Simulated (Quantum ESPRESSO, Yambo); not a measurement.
# A GW chain in Yambo: RbCl (Fm-3m), part 2 of 2

Wanted: ground state, empty states, screening and self-energy for RbCl (Fm-3m).

Quantum ESPRESSO 7.5 and Yambo 5.3.0; PBE and many-body steps on it, plane waves. Known limits of the many-body steps: not at the basis limit; no spin-orbit coupling.

So far. Step 3 (Bands along the symmetry lines): The gap is 5.003 eV, as in the run before at this level. Step 4 (Empty states on the mesh, 4×4×4 mesh, 169 bands): On this mesh the gap is 5.003 eV.

### Step 5. Conversion and set-up

This step: Yambo 5.3.0; conversion and set-up on PBE, plane waves, norm-conserving pseudopotentials.

The states are converted to the many-body program's format and the q mesh is built.

On the command line:

```
(cd o/x.save; p2y > p2y.log; mv SAVE ../..); yambo > setup.log
```

What it wrote:

```text
 Yambo, version 5.3.0

 [02] CORE Variables Setup
 =========================

  [02.01] Unit cells
  ==================

  Cell kind             :  FCC
  Atoms in the cell     :  Rb  Cl
  number of Rb atoms    :  1
  number of Cl atoms    :  1

  List of atomic masses
  Mass of Rb    :  85.46800
  Mass of Cl    :  35.45000

  List of atomic coordinates    : [cc]
  Rb1       :  0.000000  0.000000  0.000000  order 1
  Cl1       :  6.216254  6.216254  6.216254  order 2

  Alat factors          :  6.216254  6.216254  6.216254 [a.u.]
  Direct lattice volume :  480.4147 [a.u.]
  Direct lattice vectors:  A[ 1 ]  A[ 2 ]  A[ 3 ]
   A[ 1 ]: -0.000000  1.000000  1.000000  [iru]
  -0.000000  6.216254  6.216254  [cc]
   A[ 2 ]:  1.000000 -0.000000  1.000000  [iru]
   6.216254 -0.000000  6.216254  [cc]
   A[ 3 ]:  1.000000  1.000000 -0.000000  [iru]
   6.216254  6.216254 -0.000000  [cc]

  Recip. lattice volume :  0.516325 [a.u.]
  Recip. lattice vectors:  B[ 1 ]  B[ 2 ]  B[ 3 ]
   B[ 1 ]: -0.500000  0.500000  0.500000  [iku]
  -0.505384  0.505384  0.505384  [cc]
   B[ 2 ]:  0.500000 -0.500000  0.500000  [iku]
   0.505384 -0.505384  0.505384  [cc]
   B[ 3 ]:  0.500000  0.500000 -0.500000  [iku]
   0.505384  0.505384 -0.505384  [cc]

  [02.02] Symmetries
  ==================

  Inversion symmetry    : yes
  Spatial inversion     : yes
  Inversion index       :  25
  K-space Time-reversal : no
  Magnetic symmetries   : no
  Group table correct   : yes
  Symmetries units      :  [cc]

   [S  1]:   1.0000     -0.24559E-16 -0.24559E-16 -0.24559E-16   1.0000      0.24559E-16  0.24559E-16  0.24559E-16   1.0000
   [S  2]:  -1.0000      0.24559E-16 -0.24559E-16  0.24559E-16  -1.0000      0.24559E-16 -0.24559E-16 -0.24559E-16   1.0000
   [S  3]:  -1.0000     -0.24559E-16  0.24559E-16  0.24559E-16   1.0000     -0.24559E-16 -0.24559E-16  0.24559E-16  -1.0000
[...]
[... 36 further rows ...]
   [S 47]: -0.24559E-16   1.0000      0.24559E-16  0.24559E-16 -0.24559E-16  -1.0000       1.0000      0.24559E-16 -0.24559E-16
   [S 48]: -0.24559E-16  -1.0000     -0.24559E-16  0.24559E-16  0.24559E-16   1.0000       1.0000     -0.24559E-16  0.24559E-16

  [02.03] Reciprocal space
  ========================

  nG shells         :  263
  nG charge         :  22995
  nG WFs            :   3592
  nC WFs            :  2884
  G-vecs. in first 26 shells:  [ Number ]
     1    9   15   27   51   59   65   89  113
    137   169   181   229   259   283   307   331   339
    387   411   459   531   537   561   609   645
  ...
  Shell energy in first 26 shells:  [ mHa ]
    0.00000      383.119      510.825      1021.65      1404.77      1532.48      2043.30      2426.42      2554.13
    3064.95      3448.07      4086.60      4469.72      4597.43      5108.25      5491.37      5619.08      6129.90
[...]
Grid dimensions      :   4   4   4
  K lattice UC volume  :  0.008068 [a.u.]

  IBZ K-points                                      :   8
  BZ  K-points                                      :   64

  K/Q-points units:
  rlu = crystal or reduced units; cc = cartesian coordinates; iku = interal k-units

  K [1]          [rlu]:  0.000000  0.000000  0.000000
         WF components:  2837
  K [2]          [rlu]: -0.86698E-17 -0.86698E-17  0.25000
         WF components:  2872
  K [3]          [rlu]:  0.17340E-16  0.17340E-16 -0.50000
         WF components:  2884
  K [4]          [rlu]: -0.99171E-17  0.25000      0.25000
         WF components:  2858
  K [5]          [rlu]: -0.26331E-17  0.25000     -0.50000
         WF components:  2880
  [... 2 further k-points ...]
  K [8]          [rlu]:  0.250000 -0.500000 -0.250000
         WF components:  2872

  [02.05] Energies & Occupations
  ==============================

  [X] === General ===
  [X] Electronic Temperature                        :  0.000000  0.000000 [eV K]
  [X] Bosonic    Temperature                        :  0.000000  0.000000 [eV K]
  [X] Finite Temperature mode                       : no
  [X] El. density                                   :  0.22475E+24 [cm-3]
  [X] Fermi Level                                   :  1.059426 [eV]

  [X] === Gaps and Widths ===
  [X] Conduction Band Min                           :  5.002746 [eV]
  [X] Valence Band Max                              :  0.000000 [eV]
  [X] Filled Bands                                  :   8
  [X] Empty Bands                                   :    9  169
  [X] Direct Gap                                    :  5.002746 [eV]
  [X] Direct Gap localized at k                     :  1
  [X] Indirect Gap                                  :  5.002746 [eV]
  [X] Indirect Gap between kpts                     :  1  1
  [X] Last valence band width                       :  0.337909 [eV]
  [X] 1st conduction band width                     :  2.744411 [eV]

  E @ K [1]:  [eV]
   -23.928      -11.999      -7.9719      -7.9719      -7.9719     -0.54588E-10 -0.40781E-10   0.0000
[...]
occ @ K [1]
[...]
E @ K [2]:  [eV]
[...]
occ @ K [2]
[...]
E @ K [3]:  [eV]
[...]
occ @ K [3]
[...]
E @ K [4]:  [eV]
[...]
occ @ K [4]
[...]
E @ K [5]:  [eV]
[...]
occ @ K [5]
[...]
[... 2 further k-points ...]
  E @ K [8]:  [eV]
[...]
occ @ K [8]
   2.000000  2.000000  2.000000  2.000000  2.000000  2.000000  2.000000  2.000000
   0.000000  0.000000  0.000000  0.000000  0.000000  0.000000  0.000000  0.000000

 [03] Transferred momenta grid and indexing
 ==========================================

 IBZ Q-points                                      :   8
 BZ  Q-points                                      :   64

 K/Q-points units:
 rlu = crystal or reduced units; cc = cartesian coordinates; iku = interal k-units

 Q [1]          [rlu]:  0.000000  0.000000  0.000000
 Q [2]          [rlu]: -0.83742E-17 -0.83742E-17  0.25000
 Q [3]          [rlu]:  0.16748E-16  0.16748E-16 -0.50000
[...]
Q [7]          [rlu]:  0.19834E-16 -0.50000     -0.50000
 Q [8]          [rlu]:  0.250000 -0.500000 -0.250000

  [03.01] X indexes
  =================

   [03.01.01] Sigma indexes
   ========================

 [06] Game Over & Game summary
```

### Step 6. Screening and self-energy, 4×4×4 mesh, 169 bands, screening to 163.3 eV

Now the one-shot GW correction: screening in the RPA, then the self-energy of the levels asked for.

This step: G0W0 on PBE, plane waves, norm-conserving pseudopotentials.

The input, gw1.in:

```
HF_and_locXC
gw0
dyson
ppa
em1d
rim_cut
RandQpts= 1000000
RandGvec= 1 RL
EXXRLvcs= 50 Ry
VXCRLvcs= 200 Ry
Chimod= "HARTREE"
% BndsRnXp
 1 | 169 |
%
NGsBlkXp= 12 Ry
% LongDrXp
 1 | 1 | 1 |
%
% GbndRnge
 1 | 169 |
%
DysSolver= "n"
ExtendOut
PPAPntXp= 27.21138 eV
% QPkrange
 1 | 1 | 7 | 10 |
%
```

On the command line:

```
OMP_NUM_THREADS=1 mpirun -n 4 yambo -F gw1.in -J gw1 -C gw1 > gw1.log
```

What it wrote:

```text
 Yambo, version 5.3.0

 [02] CORE Variables Setup
 =========================

  [... cell, symmetries and grids as in the set-up ...]

  [02.05] Energies & Occupations
  ==============================

  [X] === General ===
  [X] Electronic Temperature                        :  0.000000  0.000000 [eV K]
  [X] Bosonic    Temperature                        :  0.000000  0.000000 [eV K]
  [X] Finite Temperature mode                       : no
  [X] El. density                                   :  0.22475E+24 [cm-3]
  [X] Fermi Level                                   :  1.059426 [eV]

  [X] === Gaps and Widths ===
  [X] Conduction Band Min                           :  5.002746 [eV]
  [X] Valence Band Max                              :  0.000000 [eV]
  [X] Filled Bands                                  :   8
  [X] Empty Bands                                   :    9  169
  [X] Direct Gap                                    :  5.002746 [eV]
  [X] Direct Gap localized at k                     :  1
  [X] Indirect Gap                                  :  5.002746 [eV]
  [X] Indirect Gap between kpts                     :  1  1
  [X] Last valence band width                       :  0.337909 [eV]
  [X] 1st conduction band width                     :  2.744411 [eV]

 [03] Transferred momenta grid and indexing
 ==========================================

 IBZ Q-points                                      :   8
 BZ  Q-points                                      :   64

 K/Q-points units:
 rlu = crystal or reduced units; cc = cartesian coordinates; iku = interal k-units

 Q [1]          [rlu]:  0.000000  0.000000  0.000000
 Q [2]          [rlu]: -0.83742E-17 -0.83742E-17  0.25000
 Q [3]          [rlu]:  0.16748E-16  0.16748E-16 -0.50000
 Q [4]          [rlu]: -0.99171E-17  0.25000      0.25000
 Q [5]          [rlu]: -0.11035E-16  0.25000      0.50000
 Q [6]          [rlu]:  0.16157E-16  0.25000     -0.25000
 Q [7]          [rlu]:  0.19834E-16 -0.50000     -0.50000
 Q [8]          [rlu]:  0.250000 -0.500000 -0.250000

 [04] Coloumb potential Random Integration (RIM)
 ===============================================

  [04.01] RIM initialization
  ==========================

  * Diagonal components only detected *

  8 x (sBL volume)        :  0.064541 [a.u.]
  sBZ random points       :  1000000
  Points outside the sBZ  :   7968281
  RL volume               :  0.516325 [a.u.]
  Integrated volume       :  0.518381 [a.u.]

  [04.02] RIM integrals
  =====================

  Gamma point sphere radius             :  0.072760 [a.u.]
  Points outside the sphere             :   800476
  [Int_sBZ(q=0) 1/q^2]*(Vol_sBZ)^(-1/3) =:  7.776341
                                 should be <:  7.795600

  Summary of Coulomb integrals for non-metallic bands |Q|[au] RIM/Bare

  Q [1] 0.100000E-4 0.997530 * Q [2] 0.218838 1.068930
  Q [4] 0.252692 1.066842 * Q [6] 0.357360 1.029370
  Q [5] 0.419042 1.022832 * Q [3] 0.437675 1.020347
  Q [7] 0.505384 1.017473 * Q [8] 0.565036 1.014532

 [05] Dipoles
 ============

  [05.01] Setup: observables and procedures
  =========================================

 [06] Dynamic Dielectric Matrix (PPA)
 ====================================

 [WR./gw1//ndb.pp]---------------------------------------------------------------
  Brillouin Zone Q/K grids (IBZ/BZ)                :    8   64    8   64
  RL vectors                                       :   3647 [WF]
  Coulomb cutoff potential                         : none
  Electronic Temperature                           :  0.000000 [K]
  Bosonic    Temperature                           :  0.000000 [K]
  PPA    diel. fun.  energies                      : Perdew, Burke & Ernzerhof(X)+Perdew, Burke & Ernzerhof(C)
  wavefunctions                                    : Perdew, Burke & Ernzerhof(X)+Perdew, Burke & Ernzerhof(C)
  Global Gauge                                     : length
  X matrix size                                    :   339
  X band range                                     :    1  169
  X e/h energy range                               : -1.000000 -1.000000 [eV]
  X Time ordering                                  : R
  X Hxc Kernel                                     : HARTREE
  X Drude frequency                                :  0.000000  0.000000
  X poles                                          :  100.0000 [o/o]
  RL vectors in the sum                            :   3647
  [r,Vnl] included                                 : yes
  Field direction                                  :  0.577350E-5  0.577350E-5  0.577350E-5
  BZ energy Double Grid                            : no
  BZ energy DbGd points                            : 0
  BZ Q point size factor                           : -1.000000
  X Optical Averaged directions                    : none

 [07] Local Exchange-Correlation + Non-Local Fock
 ================================================

 [VXC] Plane waves :  22995
 [EXS] Plane waves :  2891

 QP @ state[ 1 ] K range:  1  1
 QP @ state[ 1 ] b range:   7  10

 [xc] Functional : Perdew, Burke & Ernzerhof(X)+Perdew, Burke & Ernzerhof(C)
 [xc] LIBXC used to calculate xc functional
  PP Number of Atomic Species                      :  2
  NLCC RL compoments                               :  22995
  PP Number of Atomic Species                      :  2
  NLCC RL compoments                               :  22995

 [xc] E_xc :  -6.714859 [Ha]
      E_xc :  -13.42972 [Ry]

  Local XC kind (lXC) : Perdew, Burke & Ernzerhof(X)+Perdew, Burke & Ernzerhof(C)
  Non-Local XC kind (nlXC) : Hartree-Fock

  Corrections @ K [1] :  [eV]
 <7|nlXC|7> = -18.52916  0.16705E-16 <7|lXC|7> = -14.02433  0.000000
 <8|nlXC|8> = -18.52923  0.83793E-17 <8|lXC|8> = -14.02433  0.18882E-15
 <9|nlXC|9> = -3.027009  0.93706E-18 <9|lXC|9> = -6.590254  0.94408E-16
 <10|nlXC|10> = -3.444021  0.29902E-18 <10|lXC|10> = -7.734219  0.47204E-16

 [08] Dyson equation: Newton solver
 ==================================

  [08.01] G0W0 (W PPA)
  ====================

  [  GW  ] Bands range     :    1  169
  [GW/PPA] G damping       :  0.100000 [eV]

  QP @ state[ 1 ] K range:  1  1
  QP @ state[ 1 ] b range:   7  10

   Sc/G bands                                       :    1  169
   Sc/G damping                                     :  0.100000 ev
   Sc bands terminator                              : no
   Sx RL components                                 :  2891

   QP @ state[ 1 ] K range                          :  1  1
   QP @ state[ 1 ] b range                          :   7  10
   GF energies kind                                 : Perdew, Burke & Ernzerhof(X)+Perdew, Burke & Ernzerhof(C)
   GF WF`s kind                                     : Perdew, Burke & Ernzerhof(X)+Perdew, Burke & Ernzerhof(C)
   Xs energies kind                                 : Perdew, Burke & Ernzerhof(X)+Perdew, Burke & Ernzerhof(C)
   Xs WF`s kind                                     : Perdew, Burke & Ernzerhof(X)+Perdew, Burke & Ernzerhof(C)

 [11] Game Over & Game summary
```

Numbers from this step:

| Item | Value |
| --- | --- |
| G0W0 gap on the points computed | 7.809 eV |
| starting gap on the mesh | 5.003 eV |
| k of the valence top | 0, 0, 0 |
| k of the conduction bottom | 0, 0, 0 |
| least direct G0W0 gap on the computed points | 7.809 eV |
| Z at the valence top | 0.8085 |
| Z at the conduction bottom | 0.8811 |

The gap on the mesh goes from 5.00 eV to 7.81 eV, a correction of +2.81 eV.

Limits: finite bands, cutoff and mesh; no spin-orbit coupling. v1 is the top filled band, c1 the lowest empty one. Levels before and after the correction, in eV, zero at the valence-band top of each column:

```tsv
	conduction bottom	valence top
Kohn-Sham	5.00	0.00
G0W0	7.81	0.00
```

```tsv
	level	energy (eV)
Kohn-Sham	Γ v2-v1	0.000
Kohn-Sham	Γ c1	5.003
Kohn-Sham	Γ c2	7.987
G0W0	Γ v2-v1	0.000
G0W0	Γ c1	7.809
G0W0	Γ c2	11.400
```

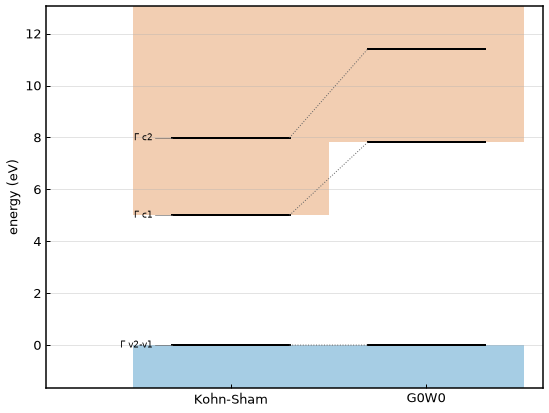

Levels before and after the correction. Shaded: valence and conduction bands.

### Step 7. Where the time went

Times are wall times on the hardware named with each run, good to a factor of about two.

```tsv
step	time	memory (GiB)
ground state	3.4 s	0.23
bands along the symmetry lines	3.9 s	0.21
empty states on the mesh	9.7 s	0.36
```

### Step 8. Summary of results

| Item | Value |
| --- | --- |
| PBE gap | 5.00 eV, direct |
| G0W0 gap on the mesh | 7.81 eV |
| GW settings | 4×4×4 mesh, 169 bands, screening to 163.3 eV, Godby-Needs plasmon pole |
| known limits | not at the basis limit; no spin-orbit coupling |

**Reading.** G0W0 moves the gap on the mesh from 5.00 eV to 7.81 eV (+2.81 eV), with Z of 0.81 and 0.88 at the edges. Only 1 of the mesh's irreducible points was corrected, so a valley elsewhere could overtake. The dearest step here is «screening and self-energy». Bands and cutoff are finite, so the gap is not at the basis limit. The miss can reach some tenths of an eV and take either sign; the mesh is an error of its own. In the G0W0 run levels were corrected at 1 k point alone, so a gap called «on the mesh» is the least over those, and an edge elsewhere would be missed. The many-body steps are scalar-relativistic: spin-orbit coupling is not in them.

[Paths, hosts, dates, memory and timing lines, banners, echoed tables and standing remarks are left out of the program output.]

[Logs are printed without paths, hosts, clocks, repeated set-up lines and the standing remarks that a program may print on its own settings, such as how far it seeks lower states.]

[Runs of the session that timed out or met a known fault of the program may be left out.]

[Hosts, paths, dates, database ids (printed as entryN), source tags and the programs' standing remarks are cut or masked in the printed files.]
